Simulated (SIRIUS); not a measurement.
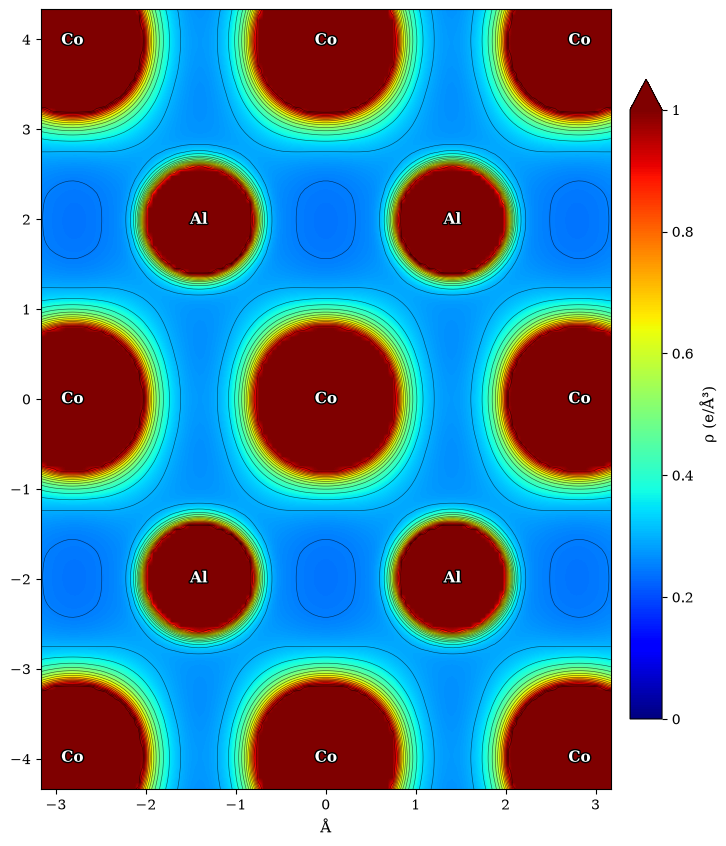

The picture shows: AlCo. Electron density on the (011) plane of the conventional cell.

Space group Pm-3m; a structure from a database of computed crystals, not necessarily the ambient phase; spin-polarised.

The calculation used SIRIUS Kohn-Sham DFT of a periodic cell, PBE, all-electron FP-LAPW in SIRIUS 7.12.0.

```
Co Al
1.0
     2.81940    0.00000    0.00000
     0.00000    2.81940    0.00000
     0.00000    0.00000    2.81940
Co Al
1 1
Direct
  0.50000 0.50000 0.50000
  0.00000 0.00000 0.00000
```

> Interpret the plot.

The plane passes through Co and Al nuclei. Al–Co (2.44 Å): ρ is about 0.33 e/Å³ halfway, with its minimum of 0.29 e/Å³ about 0.9 Å from Al. Between the atoms the lowest density in this plane is 0.24 e/Å³.

Run time: the PBE single point behind this (2 atoms in its input) took 60 s of wall time on one thread of Arm Neoverse V2. The host was shared, so the time is rough.
